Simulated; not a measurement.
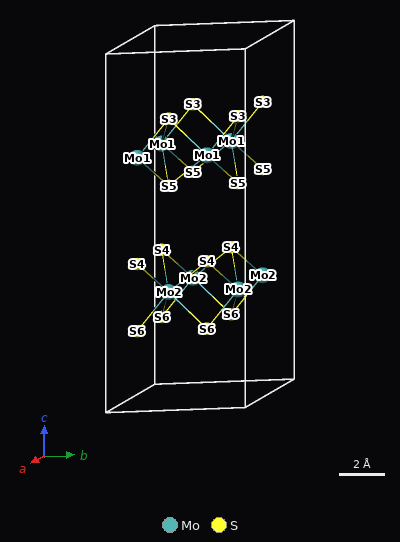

*The input geometry (ball-and-stick view of the 2 × 2 repeat of the cell, with the vacuum cut short, seen slightly off an axis; atoms are numbered from 1 in the order of the input). An atom can appear more than once, as a periodic image.*

Near neighbours in the periodic cell (some may lie outside the picture): Mo has 6 S at 2.40 to 2.41 Å; S has 3 Mo at 2.40 to 2.41 Å.

## MoS$_{2}$: geometry relaxation (part 1 of 3)

MoS$_{2}$ (P-3m1, 6 atoms in the cell), computed with DFT, PBE-D3(BJ), plane waves, PAW, no spin polarisation.

The structure derives from a Materials Project entry. Figures and captions count atoms from 1; the log counts them from 0 in places.

Output
```
Engine: dft, x86_64-unknown-linux-gnu
Pseudopotentials: kind: paw
Pseudopotential: Mo, paw, valence charge 14, recommended cutoff 420 eV (normal), Mo.paw
Pseudopotential: S, paw, valence charge 6, recommended cutoff 420 eV (normal), S.paw
Functional definition: PBE
  parameter kappa = 0.804
  parameter beta = 0.06672455060314922
  exchange = pbe_x(kappa = kappa, mu = beta*pi^2/3)
  correlation = pbe_c(beta = beta)
Crystal: 6 atoms, lattice volume = 190.324 Å³
Basis set: ecut = 420 eV, 3721 PW (Γ), exchange–correlation on 48×48×300 points (8 copies of the dense FFT grid, shifted against one another)
Bands: 32, of which v1, the nominal top of the filled ones, is band 26 counted from 1 (25 counted from 0)
Symmetry: 12 space group operations
Space group: P-3m1 (ITA 164), of the structure as read, at distance tolerance 5.8e-5 Å
k-points: 38 of 288
Non-local potential: Mo, projectors of the file, l = 0: 3, l = 1: 2, l = 2: 2, l = 3: 1
Non-local potential: S, projectors of the file, l = 0: 2, l = 1: 2, l = 2: 2
PAW form: soft (Blöchl's): semilocal exchange-correlation on the pseudo side does not see the compensation charge
PAW one-centre angular grid: Mo, 590 points (default); XC on 64 Gauss nodes
PAW one-centre angular grid: S, 110 points (default); XC on 64 Gauss nodes
Initial density: superposition of atomic densities (neutral atoms: chi_scale 0, normalization atom), corrected by the library's trained network
Initial wavefunctions: pseudopotential atomic-orbital guess
Functional: x = pbe(κ = 0.804, μ = 0.2195149727645171), c = pbe(β = 0.06672455060314922)
SCF iter   1: F=—  HF=-13527.743972 eV  |F-HF|=—  |Δ(HF+E_count)|=         —  Δρ=4.31e-3  dr2=5.91e-2  ethr=1.77e-3  ⟨swp⟩=9.5  Hψ=6473  notcnv=0
preconditioner: auto → none  [insulator: Δε(μ)=1.225 eV  Ē_g=7.703 eV  σ=0.020 eV  W_gap=1.00  n_scr=14 (ndim 8)  ℏωp=16.1 eV  f_vac=0.413  D(μ)=0.00/eV (n_scr^D=0)  ε∞_Penn≈5.4]
SCF iter   2: F=—  HF=-13527.839587 eV  |F-HF|=—  |Δ(HF+E_count)|=   9.56e-2  Δρ=6.77e-3  dr2=9.93e-1  ethr=1.14e-4  ⟨swp⟩=4.8  Hψ=3283  notcnv=0  defer=66
SCF iter   3: F=—  HF=-13527.751585 eV  |F-HF|=—  |Δ(HF+E_count)|=   8.80e-2  Δρ=2.06e-3  dr2=1.12e-2  ethr=1.14e-4  ⟨swp⟩=4.9  Hψ=3053  notcnv=0  defer=58
SCF iter   4: F=—  HF=-13527.757696 eV  |F-HF|=—  |Δ(HF+E_count)|=   6.11e-3  Δρ=2.27e-3  dr2=2.78e-2  ethr=2.15e-5  ⟨swp⟩=3.2  Hψ=2219  notcnv=0  defer=58  recentre
SCF iter   5: F=—  HF=-13527.754588 eV  |F-HF|=—  |Δ(HF+E_count)|=   3.11e-3  Δρ=2.19e-4  dr2=9.71e-5  ethr=2.15e-5  ⟨swp⟩=2.1  Hψ=1855  notcnv=0  defer=58
SCF iter   6: F=—  HF=-13527.754502 eV  |F-HF|=—  |Δ(HF+E_count)|=   8.62e-5  Δρ=4.87e-5  dr2=4.55e-6  ethr=1.87e-7  ⟨swp⟩=2.8  Hψ=2301  notcnv=0  defer=58
SCF iter   7: F=—  HF=-13527.754504 eV  |F-HF|=—  |Δ(HF+E_count)|=   2.19e-6  Δρ=1.33e-5  dr2=1.45e-7  ethr=8.76e-9  ⟨swp⟩=2.1  Hψ=1944  notcnv=0  defer=58
SCF iter   8: F=-13527.754505 eV  HF=-13527.754505 eV  |F-HF|=1.10e-7  |Δ(HF+E_count)|=   4.74e-7  Δρ=3.51e-6  dr2=1.07e-8  ethr=1.92e-10  ⟨swp⟩=5.3  Hψ=4925  notcnv=0
SCF 1 converged in 8 iterations: F = -13527.754505 eV  dr2 = 1.07e-8
  greatest PAW one-centre occupation: 0.998 electrons in one spin orbital (limit 2), on the Mo atom at site 1 (counted from 0), in its partial waves of l = 0
relax step   1: F+E_penalty+E_count = -13527.75450484 eV  Δ(F+E_penalty+E_count) = +0.000e0 eV  max|allowed force component| = 1.775e-1 eV/Å  Δτ_max = 0.0000 Å  P = -0.892 GPa  Ω = 190.324 Å³  (8 SCF iters, dr2 threshold 1.00e-7 eV, accepted)
Crystal: 6 atoms, lattice volume = 178.640 Å³
Basis set: ecut = 420 eV, 3443 PW (Γ), exchange–correlation on 48×48×300 points (8 copies of the dense FFT grid, shifted against one another)
Initial density: handed on by an earlier stage of this run
Initial wavefunctions: those handed on with the density
iter 1 solved again at ethr=4.35e-4 eV; its pass at ethr=3.10e-3 eV (dr2=2.26e-1 eV) is discarded
SCF iter   1: F=—  HF=-13527.809000 eV  |F-HF|=—  |Δ(HF+E_count)|=         —  Δρ=1.30e-2  dr2=2.31e-1  ethr=4.35e-4  ⟨swp⟩=1.8  Hψ=7767  notcnv=0
preconditioner: auto → none  [insulator: Δε(μ)=1.276 eV  Ē_g=7.861 eV  σ=0.020 eV  W_gap=1.00  n_scr=14 (ndim 8)  ℏωp=16.7 eV  f_vac=0.414  D(μ)=0.00/eV (n_scr^D=0)  ε∞_Penn≈5.5]
SCF iter   2: F=—  HF=-13527.835752 eV  |F-HF|=—  |Δ(HF+E_count)|=   2.68e-2  Δρ=7.52e-3  dr2=8.67e-1  ethr=4.35e-4  ⟨swp⟩=4.3  Hψ=2538  notcnv=0  defer=7  recentre
SCF iter   3: F=—  HF=-13527.821750 eV  |F-HF|=—  |Δ(HF+E_count)|=   1.40e-2  Δρ=1.02e-2  dr2=6.65e-1  ethr=4.35e-4  ⟨swp⟩=4.8  Hψ=2624  notcnv=0  defer=25
SCF iter   4: F=—  HF=-13527.763449 eV  |F-HF|=—  |Δ(HF+E_count)|=   5.83e-2  Δρ=4.82e-3  dr2=2.17e-2  ethr=4.35e-4  ⟨swp⟩=3.4  Hψ=1890  notcnv=0  defer=56
SCF iter   5: F=—  HF=-13527.761916 eV  |F-HF|=—  |Δ(HF+E_count)|=   1.53e-3  Δρ=2.07e-3  dr2=4.01e-3  ethr=4.16e-5  ⟨swp⟩=3.2  Hψ=2240  notcnv=0  defer=55
SCF iter   6: F=—  HF=-13527.761563 eV  |F-HF|=—  |Δ(HF+E_count)|=   3.53e-4  Δρ=4.97e-4  dr2=2.46e-4  ethr=7.71e-6  ⟨swp⟩=2.4  Hψ=2087  notcnv=0  defer=52
SCF iter   7: F=—  HF=-13527.761465 eV  |F-HF|=—  |Δ(HF+E_count)|=   9.81e-5  Δρ=1.46e-4  dr2=3.30e-5  ethr=4.73e-7  ⟨swp⟩=2.3  Hψ=2180  notcnv=0  defer=52
SCF iter   8: F=—  HF=-13527.761465 eV  |F-HF|=—  |Δ(HF+E_count)|=   4.73e-7  Δρ=4.54e-5  dr2=1.34e-6  ethr=6.35e-8  ⟨swp⟩=2.3  Hψ=1796  notcnv=0  defer=52
SCF iter   9: F=-13527.761465 eV  HF=-13527.761465 eV  |F-HF|=1.60e-8  |Δ(HF+E_count)|=   1.62e-7  Δρ=7.14e-6  dr2=6.03e-8  ethr=1.15e-9  ⟨swp⟩=5.1  Hψ=4877  notcnv=0
SCF 2 converged in 9 iterations: F = -13527.761465 eV  dr2 = 6.03e-8
relax step   2: F+E_penalty+E_count = -13527.76146484 eV  Δ(F+E_penalty+E_count) = -6.960e-3 eV  max|allowed force component| = 3.397e-1 eV/Å  Δτ_max = 0.1922 Å  P = +0.426 GPa  Ω = 178.640 Å³  energy of the carried Pulay correction = +7.608e-4 eV  (9 SCF iters, dr2 threshold 6.00e-7 eV, accepted)
[... from here on the SCF iterations and repeated set-up lines of each step are left out, up to the last step ...]
SCF 3 converged in 8 iterations: F = -13527.804147 eV  dr2 = 2.95e-7
relax step   3: F+E_penalty+E_count = -13527.80414701 eV  Δ(F+E_penalty+E_count) = -4.268e-2 eV  max|allowed force component| = 8.289e-2 eV/Å  Δτ_max = 0.0990 Å  P = -0.216 GPa  Ω = 184.008 Å³  energy of the carried Pulay correction = +4.054e-4 eV  (8 SCF iters, dr2 threshold 6.00e-7 eV, accepted)
SCF 4 converged in 8 iterations: F = -13527.804589 eV  dr2 = 3.75e-8
relax step   4: F+E_penalty+E_count = -13527.80458942 eV  Δ(F+E_penalty+E_count) = -4.424e-4 eV  max|allowed force component| = 1.651e-1 eV/Å  Δτ_max = 0.0442 Å  P = +0.375 GPa  Ω = 184.313 Å³  energy of the carried Pulay correction = +3.855e-4 eV  (8 SCF iters, dr2 threshold 4.29e-7 eV, accepted)
SCF 5 converged in 7 iterations: F = -13527.806390 eV  dr2 = 9.11e-8
relax step   5: F+E_penalty+E_count = -13527.80638967 eV  Δ(F+E_penalty+E_count) = -1.800e-3 eV  max|allowed force component| = 1.124e-2 eV/Å  Δτ_max = 0.0169 Å  P = -0.088 GPa  Ω = 184.078 Å³  energy of the carried Pulay correction = +4.008e-4 eV  (7 SCF iters, dr2 threshold 6.00e-7 eV, accepted)
SCF 6 converged in 8 iterations: F = -13527.806664 eV  dr2 = 3.38e-9
relax step   6: F+E_penalty+E_count = -13527.80666358 eV  Δ(F+E_penalty+E_count) = -2.739e-4 eV  max|allowed force component| = 5.018e-3 eV/Å  Δτ_max = 0.0144 Å  P = +0.005 GPa  Ω = 183.077 Å³  energy of the carried Pulay correction = +4.663e-4 eV  (8 SCF iters, dr2 threshold 2.65e-8 eV, accepted)
SCF 7 converged in 9 iterations: F = -13527.806972 eV  dr2 = 4.43e-10
relax step   7: F+E_penalty+E_count = -13527.80697225 eV  Δ(F+E_penalty+E_count) = -3.087e-4 eV  max|allowed force component| = 2.043e-2 eV/Å  Δτ_max = 0.0329 Å  P = +0.077 GPa  Ω = 181.532 Å³  energy of the carried Pulay correction = +5.680e-4 eV  (9 SCF iters, dr2 threshold 1.57e-9 eV, accepted)
SCF 8 converged in 9 iterations: F = -13527.807683 eV  dr2 = 1.03e-8
relax step   8: F+E_penalty+E_count = -13527.80768252 eV  Δ(F+E_penalty+E_count) = -7.103e-4 eV  max|allowed force component| = 8.971e-2 eV/Å  Δτ_max = 0.1348 Å  P = +0.339 GPa  Ω = 175.801 Å³  energy of the carried Pulay correction = +9.530e-4 eV  (9 SCF iters, dr2 threshold 2.61e-8 eV, accepted)
SCF 9 converged in 7 iterations: F = -13527.808113 eV  dr2 = 2.17e-8
relax step   9: F+E_penalty+E_count = -13527.80811350 eV  Δ(F+E_penalty+E_count) = -4.310e-4 eV  max|allowed force component| = 5.279e-2 eV/Å  Δτ_max = 0.0087 Å  P = +0.202 GPa  Ω = 176.466 Å³  energy of the carried Pulay correction = +9.078e-4 eV  (7 SCF iters, dr2 threshold 5.34e-7 eV, accepted)
SCF 10 converged in 9 iterations: F = -13527.809654 eV  dr2 = 7.87e-9
relax step  10: F+E_penalty+E_count = -13527.80965367 eV  Δ(F+E_penalty+E_count) = -1.540e-3 eV  max|allowed force component| = 3.163e-2 eV/Å  Δτ_max = 0.1164 Å  P = +0.101 GPa  Ω = 172.673 Å³  energy of the carried Pulay correction = +1.168e-3 eV  (9 SCF iters, dr2 threshold 1.74e-7 eV, accepted)
SCF 11 converged in 9 iterations: F = -13527.811720 eV  dr2 = 1.68e-8
relax step  11: F+E_penalty+E_count = -13527.81172006 eV  Δ(F+E_penalty+E_count) = -2.066e-3 eV  max|allowed force component| = 6.706e-2 eV/Å  Δτ_max = 0.1908 Å  P = +0.202 GPa  Ω = 165.924 Å³  energy of the carried Pulay correction = +1.646e-3 eV  (9 SCF iters, dr2 threshold 6.25e-8 eV, accepted)
SCF 12 converged in 9 iterations: F = -13527.813738 eV  dr2 = 1.22e-8
relax step  12: F+E_penalty+E_count = -13527.81373835 eV  Δ(F+E_penalty+E_count) = -2.018e-3 eV  max|allowed force component| = 1.270e-1 eV/Å  Δτ_max = 0.1944 Å  P = +0.427 GPa  Ω = 159.891 Å³  energy of the carried Pulay correction = +2.088e-3 eV  (9 SCF iters, dr2 threshold 4.30e-7 eV, accepted)
SCF 13 converged in 8 iterations: F = -13527.818195 eV  dr2 = 3.82e-7
relax step  13: F+E_penalty+E_count = -13527.81819524 eV  Δ(F+E_penalty+E_count) = -4.457e-3 eV  max|allowed force component| = 6.718e-2 eV/Å  Δτ_max = 0.1916 Å  P = +0.136 GPa  Ω = 154.503 Å³  energy of the carried Pulay correction = +2.496e-3 eV  (8 SCF iters, dr2 threshold 6.00e-7 eV, accepted)
SCF 14 converged in 9 iterations: F = -13527.822252 eV  dr2 = 1.75e-8
relax step  14: F+E_penalty+E_count = -13527.82225213 eV  Δ(F+E_penalty+E_count) = -4.057e-3 eV  max|allowed force component| = 6.267e-2 eV/Å  Δτ_max = 0.1931 Å  P = +0.174 GPa  Ω = 149.805 Å³  energy of the carried Pulay correction = +2.863e-3 eV  (9 SCF iters, dr2 threshold 3.10e-7 eV, accepted)
SCF 15 converged in 8 iterations: F = -13527.826577 eV  dr2 = 1.13e-7
relax step  15: F+E_penalty+E_count = -13527.82657697 eV  Δ(F+E_penalty+E_count) = -4.325e-3 eV  max|allowed force component| = 1.980e-1 eV/Å  Δτ_max = 0.1951 Å  P = +0.005 GPa  Ω = 144.072 Å³  energy of the carried Pulay correction = +3.324e-3 eV  (8 SCF iters, dr2 threshold 2.45e-7 eV, accepted)
SCF 16 converged in 8 iterations: F = -13527.828160 eV  dr2 = 4.47e-7
relax step  16: F+E_penalty+E_count = -13527.82815967 eV  Δ(F+E_penalty+E_count) = -1.583e-3 eV  max|allowed force component| = 3.531e-1 eV/Å  Δτ_max = 0.1908 Å  P = +0.210 GPa  Ω = 138.962 Å³  energy of the carried Pulay correction = +3.749e-3 eV  (8 SCF iters, dr2 threshold 6.00e-7 eV, accepted)
SCF 17 converged in 9 iterations: F = -13527.840079 eV  dr2 = 2.17e-8
relax step  17: F+E_penalty+E_count = -13527.84007922 eV  Δ(F+E_penalty+E_count) = -1.192e-2 eV  max|allowed force component| = 1.242e-1 eV/Å  Δτ_max = 0.1940 Å  P = -0.495 GPa  Ω = 136.628 Å³  energy of the carried Pulay correction = +3.948e-3 eV  (9 SCF iters, dr2 threshold 6.00e-7 eV, accepted)
SCF 18 converged in 8 iterations: F = -13527.844916 eV  dr2 = 2.67e-7
relax step  18: F+E_penalty+E_count = -13527.84491561 eV  Δ(F+E_penalty+E_count) = -4.836e-3 eV  max|allowed force component| = 3.791e-1 eV/Å  Δτ_max = 0.1965 Å  P = +1.214 GPa  Ω = 130.729 Å³  energy of the carried Pulay correction = +4.462e-3 eV  (8 SCF iters, dr2 threshold 6.00e-7 eV, accepted)
SCF 19 converged in 8 iterations: F = -13527.866714 eV  dr2 = 2.20e-7
relax step  19: F+E_penalty+E_count = -13527.86671356 eV  Δ(F+E_penalty+E_count) = -2.180e-2 eV  max|allowed force component| = 1.431e-1 eV/Å  Δτ_max = 0.1956 Å  P = +0.527 GPa  Ω = 126.737 Å³  energy of the carried Pulay correction = +4.821e-3 eV  (8 SCF iters, dr2 threshold 6.00e-7 eV, accepted)
SCF 20 converged in 8 iterations: F = -13527.885263 eV  dr2 = 9.95e-8
relax step  20: F+E_penalty+E_count = -13527.88526291 eV  Δ(F+E_penalty+E_count) = -1.855e-2 eV  max|allowed force component| = 1.078e-1 eV/Å  Δτ_max = 0.1950 Å  P = +0.040 GPa  Ω = 123.755 Å³  energy of the carried Pulay correction = +5.095e-3 eV  (8 SCF iters, dr2 threshold 6.00e-7 eV, accepted)
SCF 21 converged in 8 iterations: F = -13527.906975 eV  dr2 = 7.47e-8
relax step  21: F+E_penalty+E_count = -13527.90697459 eV  Δ(F+E_penalty+E_count) = -2.171e-2 eV  max|allowed force component| = 2.055e-1 eV/Å  Δτ_max = 0.1950 Å  P = +0.584 GPa  Ω = 119.494 Å³  energy of the carried Pulay correction = +5.496e-3 eV  (8 SCF iters, dr2 threshold 6.00e-7 eV, accepted)
SCF 22 converged in 8 iterations: F = -13527.935692 eV  dr2 = 3.70e-8
relax step  22: F+E_penalty+E_count = -13527.93569216 eV  Δ(F+E_penalty+E_count) = -2.872e-2 eV  max|allowed force component| = 2.315e-1 eV/Å  Δτ_max = 0.1950 Å  P = +0.622 GPa  Ω = 116.262 Å³  energy of the carried Pulay correction = +5.807e-3 eV  (8 SCF iters, dr2 threshold 6.00e-7 eV, accepted)
SCF 23 converged in 8 iterations: F = -13527.969530 eV  dr2 = 2.80e-8
relax step  23: F+E_penalty+E_count = -13527.96953047 eV  Δ(F+E_penalty+E_count) = -3.384e-2 eV  max|allowed force component| = 3.164e-1 eV/Å  Δτ_max = 0.1991 Å  P = +0.976 GPa  Ω = 112.769 Å³  energy of the carried Pulay correction = +6.150e-3 eV  (8 SCF iters, dr2 threshold 6.00e-7 eV, accepted)
SCF 24 converged in 8 iterations: F = -13528.009918 eV  dr2 = 1.45e-8
relax step  24: F+E_penalty+E_count = -13528.00991797 eV  Δ(F+E_penalty+E_count) = -4.039e-2 eV  max|allowed force component| = 3.349e-1 eV/Å  Δτ_max = 0.1967 Å  P = +1.046 GPa  Ω = 109.847 Å³  energy of the carried Pulay correction = +6.444e-3 eV  (8 SCF iters, dr2 threshold 6.00e-7 eV, accepted)
SCF 25 converged in 8 iterations: F = -13528.053303 eV  dr2 = 8.21e-9
relax step  25: F+E_penalty+E_count = -13528.05330320 eV  Δ(F+E_penalty+E_count) = -4.339e-2 eV  max|allowed force component| = 3.033e-1 eV/Å  Δτ_max = 0.2000 Å  P = +0.948 GPa  Ω = 107.078 Å³  energy of the carried Pulay correction = +6.727e-3 eV  (8 SCF iters, dr2 threshold 6.00e-7 eV, accepted)
SCF 26 converged in 7 iterations: F = -13528.085384 eV  dr2 = 3.52e-7
relax step  26: F+E_penalty+E_count = -13528.08538401 eV  Δ(F+E_penalty+E_count) = -3.208e-2 eV  max|allowed force component| = 1.485e-1 eV/Å  Δτ_max = 0.1909 Å  P = -0.843 GPa  Ω = 105.852 Å³  energy of the carried Pulay correction = +6.854e-3 eV  (7 SCF iters, dr2 threshold 6.00e-7 eV, accepted)
SCF 27 converged in 6 iterations: F = -13528.099659 eV  dr2 = 6.96e-8
```

The PBE-D3(BJ) relaxation behind this (6 atoms in its input) took 36 s on 4 threads of AMD EPYC 9R45 (Zen 5), with a peak memory of 0.69 GiB. Command: `dft run input.yaml --threads 4 --pin off --max-ram 5529MiB --backend cpu --events-out ev --progress --plain --runs-dir out`. The host was shared with other jobs. The program was a development build.
